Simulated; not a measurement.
# O_i (8-fold void) in MgO (Fm-3m), charge +1, part 2 of 2

Aim: the structure, spin and electronic states of O_i (8-fold void) in MgO (Fm-3m) with charge +1. The model is a cell of 54 host atoms with 1 O put in.

Plane-wave PAW DFT, r2SCAN; relaxation and single points of a defect supercell at fixed charge in a uniform background.

So far, integral of the absolute spin density (μB): step 2 (relaxation, r2SCAN) 1.12.

## (3) Levels and charges at this geometry

Level of this step: plane-wave PAW DFT, r2SCAN; single point of a charged defect supercell on the structure relaxed with r2SCAN; PAW set soft_1.

Defect states can disperse in a cell of this size, so the energy is taken again at a 2×2×2 shifted mesh, on the relaxed structure. This run also reports how far each state near the gap is spread, and the spin density at the nuclei.

The sampling is now a 2×2×2 shifted mesh.

qp1_M1.point/input.yaml reads:

```yaml
crystal:
  checkpoint: "../qp1_M1.relax.run"
  host: checkpoint
total_charge: 1
basis:
  ecutwfc: 500
  xc_grid: 2
hamiltonian:
  xc: r2scan
  pseudopotentials: { kind: paw, paw: { folder: soft_1 } }
kpoints:
  mp_grid: { grid: [2, 2, 2], shift: [0.5, 0.5, 0.5] }
magnetization:
  spin_polarized: true
  initial_magnetization: 1
  spin_locking: { lock_magnetization: hard }
scf:
  occupations: { method: fermi_dirac, width: 0.01 }
  max_iter: 80
output:
  forces: true
  eigenvalues: true
  charged_corrections:
    epsilon: 3.24
    static_epsilon: 10.37
    defect_position: [0.25, 0.25, 0.916667]
  eigenstates: { localisation: true }
  populations: true
  efg: {}
checkpoint:
  read: "../qp1_M1.relax.run"
  write: "../qp1_M1.point.run"
  compress: false
  write_wavefunctions: false
  write_every: 100000
```

Command:

```console
dft run input.yaml --threads 4 --pin off --max-ram 15073MiB --backend cpu --events-out ev --progress --plain --runs-dir out
```

Numbers of over 12 decimals in the logs are rounded to 6 here.

Log:

```text
[...]
crystal.checkpoint: the structure is that of <dir>, a `relax` run, at its step 14: its result, under r2scan at a charge of 1 e; 55 atoms read, 0 with a starting moment; crystal.structure_sha256 for this input is
[...]
Crystal: 55 atoms, lattice volume = 502.776 Å³
Basis set: ecut = 500 eV, 12675 PW (Γ), exchange–correlation on 144×144×144 points (8 copies of the dense FFT grid, shifted against one another)
Bands: 274, of which v1, the nominal top of the filled ones, is band 219 counted from 1 (218 counted from 0)
Symmetry: 1 space group operations
[...]
k-points: 4 of 8 (time reversal used)
[...]
Stability of the state it starts from, as read at its close in the collinear treatment: not read, because the mixer in use, unlike msr1, does not test its closes by its own steps (another_mixer); its run was given moments
Starting moments: Σ|m| = 1 μB on 55 of 55 sites; this step starts from the density that it was given
[...]
SCF iter  11: F=-68026.137135 eV  HF=-68026.137135 eV  |F-HF|=2.75e-8  |Δ(HF+E_count)|=   1.43e-7  Δρ=3.29e-6 (↑3.25e-6 ↓3.29e-6)  dr2=9.48e-8  dr2_τ=1.65e-9  dr2_m=8.48e-10  M=1.000 μB ∫|m|=1.119 μB  ethr=2.29e-11  ⟨swp⟩=7.2  Hψ=7955  notcnv=0
SCF 1 converged in 11 iterations: F = -68026.137135 eV  dr2 = 9.48e-8
[...]
this state was not tested for a lower state beside it, because the mixer in use, unlike msr1, does not test its closes by its own steps (another_mixer; see scf.mixing.algorithm and scf.lower_state_search)
SCF converged after 11 iterations
Magnetization: 1.0000 μB (219.0000 up, 218.0000 down)
Absolute magnetization: 1.1168 μB (∫|ρ↑−ρ↓|, with the PAW one-centre terms)
[...]
Per-site moments (μB) at R_I (Å): [(0.000389712, 0.859038), (0.011108, 0.849169), (-2.959398526955809e-6, 0.849169), [... 52 left out ...]
Free energy (F): -68026.137135 eV
[...]
Internal energy: -68026.137130 eV  (E = F + TS)
E sigma→0 (E₀):  -68026.137132 eV
Entropy (-TS):   -0.000005 eV (-0.000 meV/atom)
Fermi energy:    8.012089 (↑ 10.930912, ↓ 8.012089) eV
[...]
--- Forces (eV/Å), atoms counted from 1 ---
  atom   1  Mg     0.00736876    -0.10366548     0.10766538
  atom   2  O      0.00709361     0.00714784     0.01376155
  [... 3 atoms left out ...]
  atom   6  O      0.02217944    -0.00841061    -0.00764829
  atom   7  Mg    -0.10441686    -0.03549664    -0.12444635
  [... 4 atoms left out ...]
  atom  12  O      0.07417379    -0.05547302     0.02924293
  [... 6 atoms left out ...]
  atom  19  Mg    -0.04875494    -0.11704407    -0.00188059
  [... 4 atoms left out ...]
  atom  24  O      0.00134405    -0.02281992    -0.00001692
  atom  25  Mg    -0.03341916     0.11486149     0.02735017
  [... 3 atoms left out ...]
  atom  29  Mg    -0.12906945     0.01799350    -0.11737715
  atom  30  O      0.01893098    -0.04315428    -0.00733931
  [... 24 atoms left out ...]
  atom  55  O     -0.00217231     0.01832812     0.00216926
  max |Σ_I F_I| component: 2.51e-2 eV/Å
--- PAW observables at the nuclei: V_zz in 10²¹ V/m², potentials from the cell's mean, atoms counted from 1 ---
  [... 2 lines on atoms farther from the defect left out ...]
  atom   2  O  V_zz =    -1.642310   η = 0.3603   by run symmetry: allowed
            electrostatic potential = -624.615012 V   contact ρ = 2153.378710 e/Å³   contact ρ_s (e/Å³): all electrons -0.000728, valence +0.019378
  [... 6 lines on atoms farther from the defect left out ...]
  atom   6  O  V_zz =    +2.294210   η = 0.4387   by run symmetry: allowed
[...]
atom   7  Mg V_zz =    +0.132944   η = 0.0482   by run symmetry: allowed
[...]
atom  12  O  V_zz =    -0.989202   η = 0.9519   by run symmetry: allowed
[...]
atom  19  Mg V_zz =    -0.760899   η = 0.3754   by run symmetry: allowed
[...]
atom  24  O  V_zz =   +25.523792   η = 0.6245   by run symmetry: allowed
[...]
atom  25  Mg V_zz =    -1.408292   η = 0.1796   by run symmetry: allowed
[...]
atom  29  Mg V_zz =    -2.080004   η = 0.0250   by run symmetry: allowed
[...]
atom  30  O  V_zz =    -0.614304   η = 0.4327   by run symmetry: allowed
[...]
atom  55  O  V_zz =   +25.526151   η = 0.6242   by run symmetry: allowed
[...]
--- Charged-cell corrections in eV (Makov–Payne, q = +1.000 e, ε = 3.240 of the electrons, 10.370 with the ions) ---
[...]
E_corr1          = +0.807157  (monopole, q²α_M/2εL)
  F Makov-Payne    = n/a  (the rows are of the electrons' constant alone; dft place-levels tells what screens the charge)
[...]
--- Band table (eV; the first three rows and the last of 8) ---
[...]
[... further k-points left out ...]
--- Löwdin populations: 55 sites ---
  site symbol       q [e]    m [muB]
     0     Mg      8.4309    -0.0018
     1      O      7.4150     0.0126
  [... 3 atoms left out ...]
     5      O      7.3408     0.1322
     6     Mg      8.4324    -0.0012
  [... 4 atoms left out ...]
    11      O      7.3647     0.0925
  [... 6 atoms left out ...]
    18     Mg      8.4193    -0.0025
  [... 4 atoms left out ...]
    23      O      6.5686     0.2671
    24     Mg      8.4202    -0.0016
  [... 3 atoms left out ...]
    28     Mg      8.4191    -0.0025
    29      O      7.4130     0.0024
  [... 24 atoms left out ...]
    54      O      6.5687     0.2669
  spilling = 0.008285 (of n_electrons = 437.000000)
```

It took 2.7 min on 4 threads of Arm Neoverse V1, shared host; peak memory 3.9 GiB; 10 min of CPU time.

Under r2SCAN at a 2×2×2 shifted mesh the largest force component on this structure is 0.13 eV/Å, so it isn't at rest in these settings.

States next to the filling edge at the first k-point, on the run's own zero (eigenstates.tsv). The participation number counts the atoms that a state is spread over, of 55; bands count from 0.

```csv
spin,band,energy (eV),occupation,participation,largest share on,share
down,212,7.401,1.00,22.6,O2,0.08
down,213,7.480,1.00,27.4,O2,0.07
down,214,7.513,1.00,26.2,O2,0.06
down,215,7.571,1.00,17.3,O24,0.11
down,216,7.780,1.00,29.2,O48,0.05
down,217,7.787,1.00,27.7,O38,0.05
down,218,8.108,0.00,5.9,O24,0.24
down,219,14.085,0.00,54.0,O26,0.02
down,220,14.962,0.00,3.1,O24,0.40
down,221,15.986,0.00,53.2,O28,0.02
down,222,16.557,0.00,46.9,O24,0.04
up,213,7.391,1.00,20.4,O40,0.09
up,214,7.401,1.00,24.1,O42,0.07
up,215,7.492,1.00,27.3,O40,0.06
up,216,7.498,1.00,25.3,O44,0.06
up,217,7.749,1.00,27.6,O38,0.05
up,218,7.762,1.00,27.9,O38,0.05
up,219,14.067,0.00,54.2,O30,0.02
up,220,14.632,0.00,3.0,O24,0.41
up,221,15.968,0.00,53.2,O28,0.02
up,222,16.534,0.00,46.6,O24,0.04
up,223,16.635,0.00,50.1,O50,0.03
```

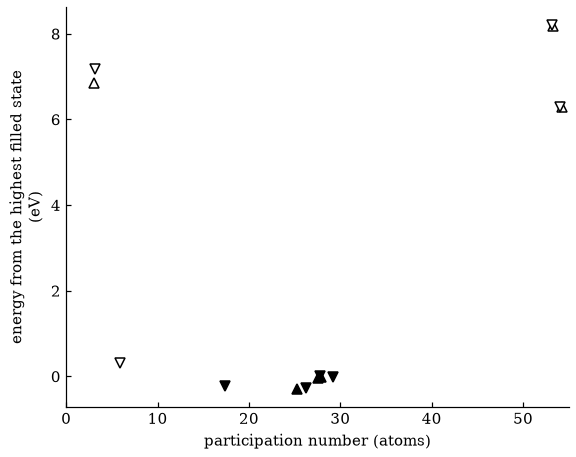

States next to the filling edge at the first k-point: energy against spread. Filled marks are occupied, open marks empty; triangles up and down are the spins.

Under r2SCAN at the first k-point of a 2×2×2 shifted mesh, the highest filled state is spin down, spread over 28 of 55 atoms, and the lowest empty one, 0.32 eV above it, is spin down, spread over 6 of 55 atoms.

Valence electrons by atom (Löwdin), nearest atoms first, with the excess over far atoms of the same element, which can also hold differences between inequivalent host sites (the log counts sites from 0):

| atom | distance from the centre (Å) | electrons | excess |
| --- | --- | --- | --- |
| O55 | 1.11 | 6.569 | -0.841 |
| O6 | 1.86 | 7.341 | -0.069 |
| O12 | 1.87 | 7.365 | -0.045 |
| Mg7 | 1.88 | 8.432 | 0.002 |
| O2 | 1.89 | 7.415 | 0.005 |
| Mg19 | 1.89 | 8.419 | -0.011 |
| Mg25 | 1.91 | 8.420 | -0.010 |
| Mg29 | 1.95 | 8.419 | -0.011 |

The largest moments in the atoms' spheres: O24 0.18, O55 0.18, O42 0.12, O6 0.12, O54 0.08, O12 0.08 μB.

Contact couplings A = (2/3) μ0 ge μB gN μN ρs / (2S h), for each element's most abundant magnetic isotope:

```csv
atom,isotope,distance from the centre (Å),contact spin density (e/Å³),A (MHz)
O55,17O,1.11,0.294,-26.4
O24,17O,2.45,0.294,-26.4
O42,17O,4.57,0.167,-15.0
O6,17O,1.86,0.167,-15.0
O54,17O,4.57,0.139,-12.5
O12,17O,1.87,0.139,-12.5
Mg37,25Mg,3.63,-0.0476,1.9
Mg29,25Mg,1.95,-0.0475,1.9
O30,17O,3.44,-0.0115,1.0
O36,17O,3.44,-0.0115,1.0
```

From the caveats of place-levels on the r2SCAN run of this state at a 2×2×2 shifted mesh, each cut to its opening words:

- charge +1 (1 μB): it parts from the run at its places by a charge that spreads by about 2 Å along one vector (1.3 Å or more is wide), by its potential at epsilon 3.24, taken for [...]
- charge +1 (1 μB): the host's ions (past the first shell or, of a walk that freed a part, those that it held) aren't shown at rest: they stand up to 0.199 Å off their sites, 1.18 [...]
- charge +1 (1 μB): its displacements don't fall off away from the defect: farther atoms stand 0.021 Å off the host's places
- charge +1 (1 μB): flagged: stability check not made

## (4) Outcome

```yaml
charge: +1
total_moment: 1.00 μB, locked in the input
energy_gained_in_the_first_finished_relaxation_of_this_state_as_set_up: 7.01 eV, from the start as set up
largest_displacement_from_the_places_given_at_the_start: 1.12 Å
neighbours_of_o55: O 1.36, Mg 1.92, Mg 1.96, Mg 2.02, O 2.44, O 2.50 Å
highest_filled_state_at_the_first_k_point: spin down, spread over 28 of 55 atoms
lowest_empty_state_at_the_first_k_point: 0.32 eV above it, spin down, spread over 6 of 55 atoms
largest_moment_in_an_atom_s_sphere: 0.18 μB on O24; 1 other comes within a tenth of that
```

**Reading.** At charge +1 the cell relaxes by 7.01 eV from its start (a figure that depends in part on that start) in its first finished relaxation; after the last one (r2SCAN) atoms stand up to 1.12 Å from the places given at the start; at the first k-point the highest filled state is spread over 28 of 55 atoms and the lowest empty one lies 0.32 eV above it. place-levels (r2SCAN) holds charge +1 at 1 μB, and puts (+1/0) at 0.17 eV above the valence top, with a gap of 5.68 eV. The energy fell by 7.006 eV from the randomly displaced start; against the sites as typed, O55 ends farthest off, by 1.12 Å, once the mean shift is taken out. O55 ends 1.11 Å from where it was put, so the defect's name tells the start alone. Against a neutral run at the same places, place-levels reads the difference in charge as wide (2.02 Å where it is widest against the cell, wide from 1.26 Å); the carrier so read can be that of either run. Keep in mind: the images are only 8.9 Å apart; r2SCAN makes the gap too small and tends to spread out bound carriers; force components of up to 0.13 eV/Å remain in a run at the final settings.

[Logs are printed without paths, hosts, clocks, repeated set-up lines and the standing remarks that a program may print on its own settings, such as how far it seeks lower states.]

[Hosts, paths, dates, database ids (printed as entryN), source tags and the programs' standing remarks are cut or masked in the printed files.]

[A defect's name tells the site on which it was built; relaxed atoms can leave that site.]

[For some hosts the program warned that the k-mesh of the response run may be too coarse for force constants and the static dielectric constant; such warnings are not shown here.]
